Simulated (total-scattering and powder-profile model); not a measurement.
# Peak width and particle size: InSe

InSe (space group P6₃/mmc, No. 194); a = 4.050 Å and c = 16.930 Å. The scattering of X-rays by spheres cut from this crystal, 1.2, 2.4 and 3 nm across, was summed over all pairs of atoms (Debye's formula). The particles keep the crystal's positions; real surfaces would relax.

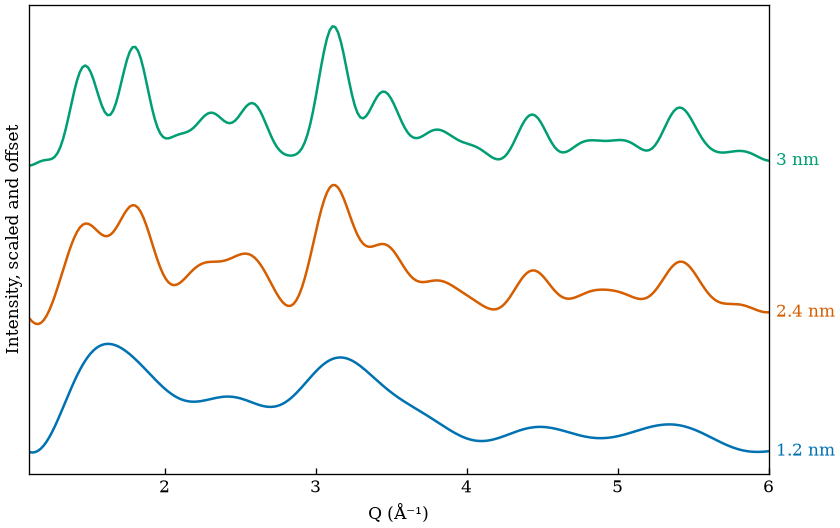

The strongest peak of the largest particle stands at 3.11 Å⁻¹. Its width at half height, counted from the valleys beside it, shrinks from 0.60 Å⁻¹ at 1.2 nm to 0.20 Å⁻¹ at 3 nm. A sphere of diameter D gives peaks about 7/D wide, 0.23 Å⁻¹ for 3 nm. The smallest particle has only 33 atoms, the largest 490. With so few, the lines of the crystal become broad humps.

Unless a measurement is named, the values are calculated.

Measured cost of a run of the study that this comes from (pymatgen, X-ray powder pattern, InSe): 1.2 s on 1 thread of Arm Neoverse V2, shared host.
